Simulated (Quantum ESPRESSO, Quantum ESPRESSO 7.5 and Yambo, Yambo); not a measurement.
**Excitons of GaAs (P6_3mc): kernels and approximations**

Aim: follow the lowest exciton of GaAs (P6_3mc) as the mesh is refined.

Main program and level: Quantum ESPRESSO 7.5 and Yambo 5.3.0; LDA and many-body steps on it, plane waves.

## 1. The structure

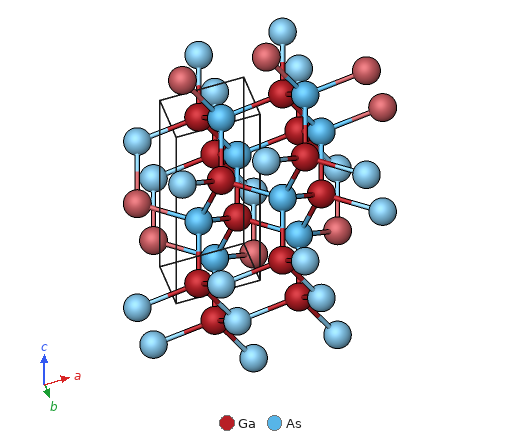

Start, viewed from a free direction; gallium red, arsenic blue. 2×2×1 cells are drawn. Some periodic images of atoms are drawn too.

As a file:

```cif
data_structure
_symmetry_space_group_name_H-M 'P 1'
_symmetry_Int_Tables_number 1
_cell_length_a 3.9936
_cell_length_b 3.9936
_cell_length_c 6.5861
_cell_angle_alpha 90.000
_cell_angle_beta 90.000
_cell_angle_gamma 120.000
_cell_volume 90.97
loop_
_atom_site_label
_atom_site_type_symbol
_atom_site_fract_x
_atom_site_fract_y
_atom_site_fract_z
_atom_site_occupancy
Ga1 Ga 0.33333 0.66667 0.00000 1
Ga2 Ga 0.66667 0.33333 0.50000 1
As3 As 0.33333 0.66667 0.37402 1
As4 As 0.66667 0.33333 0.87402 1
```

The cell and positions are those that the Materials Project relaxed with its own functionals (PBE, PBE+U or r2SCAN), kept fixed. This is not the form that GaAs usually takes at ambient conditions.

## 2. Empty states on the mesh, 6×6×4 mesh, 106 bands

This step: Quantum ESPRESSO 7.5; DFT, LDA, plane waves, norm-conserving pseudopotentials.

The sums over transitions need many empty states on a uniform mesh; this step solves for them.

File pw.in:

```
&control
  calculation = 'nscf'
  prefix = 'x'
  outdir = 'o'
  pseudo_dir = 'pseudo'
/
&system
  ibrav = 0
  nat = 4
  ntyp = 2
  ecutwfc = 104.0
  nbnd = 106
  force_symmorphic = .true.
/
&electrons
  conv_thr = 1e-9
  electron_maxstep = 80
  diago_full_acc = .true.
  diago_thr_init = 5e-6
/
ATOMIC_SPECIES
  Ga 69.723 Ga.upf
  As 74.922 As.upf
CELL_PARAMETERS angstrom
  3.9935904432 0.0000000000 0.0000000000
  -1.9967952216 3.4585507761 0.0000000000
  0.0000000000 0.0000000000 6.5861091900
ATOMIC_POSITIONS crystal
  Ga 0.3333333333 0.6666666667 1.0000000000
  Ga 0.6666666667 0.3333333333 0.5000000000
  As 0.3333333333 0.6666666667 0.3740159000
  As 0.6666666667 0.3333333333 0.8740159000
K_POINTS automatic
  6 6 4 0 0 0
```

Started as:

```console
OMP_NUM_THREADS=1 mpirun -n 4 pw.x -nk 4 -in pw.in > pw.out
```

Output:

```text
Program PWSCF v.7.5 starts

     This program is part of the open-source Quantum ESPRESSO suite
     for quantum simulation of materials; please cite
         "P. Giannozzi et al., J. Phys.:Condens. Matter 21 395502 (2009);
         "P. Giannozzi et al., J. Phys.:Condens. Matter 29 465901 (2017);
         "P. Giannozzi et al., J. Chem. Phys. 152 154105 (2020);
     in publications or presentations arising from this work. More details at

     Atomic positions and unit cell read from directory:
     o/x.save/

     Message from routine setup:
[...]
-118.3192-118.3192 -84.6207 -84.6207 -84.6181 -84.6181 -84.6181 -84.6181
[...]
41.2705  41.2705  42.1593  42.1593  44.9795  44.9795  44.9795  44.9795
    45.0825  45.0825  45.0825  45.0825  45.9895  45.9895  46.6892  46.6892
    49.0637  49.0637

          k = 0.0000 0.1925 0.0000 ( 11003 PWs)   bands (ev):

     [... further k-points ...]

     highest occupied, lowest unoccupied level (ev):     9.5149    9.7499

     XML data file, pseudopotentials, collected wavefunctions

=------------------------------------------------------------------------------=
   JOB DONE.
=------------------------------------------------------------------------------=
```

Run time: 56 s. Hardware: 4 MPI ranks of Arm Neoverse V1, shared host; peak memory 0.67 GiB; 3.7 min of CPU time.

This step gave:

```yaml
gap: 0.2350 eV
k_of_the_valence_top: 0, 0, 0
k_of_the_conduction_bottom: 0, 0, 0
least_direct_gap: 0.2350 eV
k_points_computed: 24
lowest_point_of_the_top_converged_band_above_the_valence_top: 37.54 eV
```

On this mesh the gap is 0.235 eV.

The density comes from a self-consistent run that is not shown.

## 3. Conversion and set-up

This step: Yambo 5.3.0; conversion and set-up on LDA, plane waves, norm-conserving pseudopotentials.

The states are converted to the many-body program's format and the q mesh is built.

Started as:

```console
(cd o/x.save; p2y > p2y.log; mv SAVE ../..); yambo > setup.log
```

Output:

```text
 Yambo, version 5.3.0

 [02] CORE Variables Setup
 =========================

  [02.01] Unit cells
  ==================

  Cell kind             :  HCP
  Atoms in the cell     :  Ga  As
  number of Ga atoms    :  2
  number of As atoms    :  2

  List of atomic masses
  Mass of Ga    :  69.72300
  Mass of As    :  74.92200

  List of atomic coordinates    : [cc]
  Ga1       : -0.37734E-09   4.3571       12.446      order 1
  Ga2       :  3.773396  2.178571  6.222971  order 2
  As1       : -0.37734E-09   4.3571       4.6550      order 3
[...]
Q [ 1]         [rlu]:  0.000000  0.000000  0.000000
 Q [ 2]         [rlu]:  0.000000  0.000000  0.250000
 Q [ 3]         [rlu]:  0.000000  0.000000 -0.500000
[...]
Q [ 8]         [rlu]: -0.32275E-17  0.33333      0.25000
 Q [ 9]         [rlu]: -0.32275E-17  0.33333     -0.50000
 Q [10]         [rlu]:  0.48412E-17 -0.50000       0.0000
     [... 12 further rows ...]
 Q [23]         [rlu]:  0.32275E-17 -0.33333      0.25000
 Q [24]         [rlu]: -0.166667 -0.333333  0.250000

  [03.01] X indexes
  =================

   [03.01.01] Sigma indexes
   ========================

 [06] Game Over & Game summary
```

## 4. Screening and self-energy, 6×6×4 mesh, 106 bands, screening to 88.4 eV

G0W0 replaces the xc potential by the self-energy, built once from these orbitals. Only a window of levels is corrected, while the sums run over the empty bands that the input names.

This step: G0W0 on LDA, plane waves, norm-conserving pseudopotentials.

File gw1.in:

```
HF_and_locXC
gw0
dyson
ppa
em1d
rim_cut
RandQpts= 1000000
RandGvec= 1 RL
EXXRLvcs= 104 Ry
VXCRLvcs= 416 Ry
Chimod= "HARTREE"
% BndsRnXp
 1 | 106 |
%
NGsBlkXp= 6.5 Ry
% LongDrXp
 1 | 1 | 1 |
%
% GbndRnge
 1 | 106 |
%
DysSolver= "n"
ExtendOut
PPAPntXp= 27.21138 eV
% QPkrange
 1 | 1 | 43 | 46 |
%
```

Started as:

```console
OMP_NUM_THREADS=1 mpirun -n 4 yambo -F gw1.in -J gw1 -C gw1 > gw1.log
```

Output:

```text
 Yambo, version 5.3.0

 [02] CORE Variables Setup
 =========================

  [... cell, symmetries and grids as in the set-up ...]

  [02.05] Energies & Occupations
  ==============================

  [X] === General ===
  [X] Electronic Temperature                        :  0.000000  0.000000 [eV K]
  [X] Bosonic    Temperature                        :  0.000000  0.000000 [eV K]
  [X] Finite Temperature mode                       : no
  [X] El. density                                   :  0.96738E+24 [cm-3]
[...]
Sc/G damping                                     :  0.100000 ev
   Sc bands terminator                              : no
   Sx RL components                                 :  11021

   QP @ state[ 1 ] K range                          :  1  1
   QP @ state[ 1 ] b range                          :   43   46
   GF energies kind                                 : Slater exchange(X)+Perdew & Wang(C)
   GF WF`s kind                                     : Slater exchange(X)+Perdew & Wang(C)
   Xs energies kind                                 : Slater exchange(X)+Perdew & Wang(C)
   Xs WF`s kind                                     : Slater exchange(X)+Perdew & Wang(C)

 [11] Game Over & Game summary
```

Numbers from this step:

| Quantity | Value |
| --- | --- |
| G0W0 gap on the points computed | 1.088 eV |
| starting gap on the mesh | 0.2350 eV |
| k of the valence top | 0, 0, 0 |
| k of the conduction bottom | 0, 0, 0 |
| least direct G0W0 gap on the computed points | 1.088 eV |

The gap on the mesh goes from 0.23 eV to 1.09 eV, a correction of +0.85 eV.

The gap opens by 0.853 eV; the next steps shift the empty bands rigidly by 0.853 eV.

## 5. Empty states on the mesh, 6×6×4 mesh, 65 bands

This step: Quantum ESPRESSO 7.5; DFT, LDA, plane waves, norm-conserving pseudopotentials.

Changes to pw.in since step 2:

```diff
@@ -11,3 +11,3 @@
   ecutwfc = 104.0
-  nbnd = 106
+  nbnd = 65
   force_symmorphic = .true.
```

Started as:

```console
OMP_NUM_THREADS=1 mpirun -n 4 pw.x -nk 4 -in pw.in > pw.out
```

Output:

```text
[banner, memory and clock lines left out]
Program PWSCF v.7.5 starts

     Atomic positions and unit cell read from directory:
     o/x.save/

     Message from routine setup:
     using ibrav=0 with symmetry is DISCOURAGED, use correct ibrav instead

     G-vector sticks info

     bravais-lattice index     =            0
     lattice parameter (alat)  =       7.5468  a.u.
     unit-cell volume          =     613.8796 (a.u.)^3
     number of atoms/cell      =            4
     number of atomic types    =            2
     number of electrons       =        88.00
[...]
26.1440

          k = 0.0000 0.0000-0.3032 ( 11044 PWs)   bands (ev):

  -174.3987-174.3987-133.4059-133.4059-118.3262-118.3262-118.3193-118.3193
  -118.3192-118.3192 -84.6207 -84.6207 -84.6181 -84.6181 -84.6181 -84.6181
[...]
13.7691  13.7691  15.1510  15.1510  17.8423  17.8423  19.6958  19.6958
    19.6958  19.6958  22.2147  22.2147  22.3255  22.3255  22.3255  22.3255
    25.0305

          k = 0.0000 0.1925 0.0000 ( 11003 PWs)   bands (ev):

     [... further k-points ...]

     highest occupied, lowest unoccupied level (ev):     9.5149    9.7499

     XML data file, pseudopotentials, collected wavefunctions
```

The job ended after 21 s (4 MPI ranks; peak memory 0.53 GiB).

This step gave:

- gap: 0.2350 eV
- k of the valence top: 0, 0, 0
- k of the conduction bottom: 0, 0, 0
- least direct gap: 0.2350 eV
- k points computed: 24
- lowest point of the top converged band, above the valence top: 15.52 eV

On this mesh the gap is 0.235 eV.

## 6. Conversion and set-up

This step: Yambo 5.3.0; conversion and set-up on LDA, plane waves, norm-conserving pseudopotentials.

Started as:

```console
(cd o/x.save; p2y > p2y.log; mv SAVE ../..); yambo > setup.log
```

Output:

```text
 Yambo, version 5.3.0

 [02] CORE Variables Setup
 =========================

  [02.01] Unit cells
  ==================

  Cell kind             :  HCP
  Atoms in the cell     :  Ga  As
  number of Ga atoms    :  2
  number of As atoms    :  2

  List of atomic masses
  Mass of Ga    :  69.72300
  Mass of As    :  74.92200

  List of atomic coordinates    : [cc]
  Ga1       : -0.37734E-09   4.3571       12.446      order 1
  Ga2       :  3.773396  2.178571  6.222971  order 2
  As1       : -0.37734E-09   4.3571       4.6550      order 3
[...]
Q [ 1]         [rlu]:  0.000000  0.000000  0.000000
 Q [ 2]         [rlu]:  0.000000  0.000000  0.250000
 Q [ 3]         [rlu]:  0.000000  0.000000 -0.500000
[...]
Q [ 8]         [rlu]: -0.32275E-17  0.33333      0.25000
 Q [ 9]         [rlu]: -0.32275E-17  0.33333     -0.50000
 Q [10]         [rlu]:  0.48412E-17 -0.50000       0.0000
     [... 12 further rows ...]
 Q [23]         [rlu]:  0.32275E-17 -0.33333      0.25000
 Q [24]         [rlu]: -0.166667 -0.333333  0.250000

  [03.01] X indexes
  =================

   [03.01.01] Sigma indexes
   ========================

 [06] Game Over & Game summary
```

(Continued in part 2 of 4.)

[Paths, hosts, dates, memory and timing lines, banners, echoed tables and standing remarks are left out of the program output.]

[Logs are printed without paths, hosts, clocks, repeated set-up lines and the standing remarks that a program may print on its own settings, such as how far it seeks lower states.]

[Runs of the session that timed out or met a known fault of the program may be left out.]

[Hosts, paths, dates, database ids (printed as entryN), source tags and the programs' standing remarks are cut or masked in the printed files.]
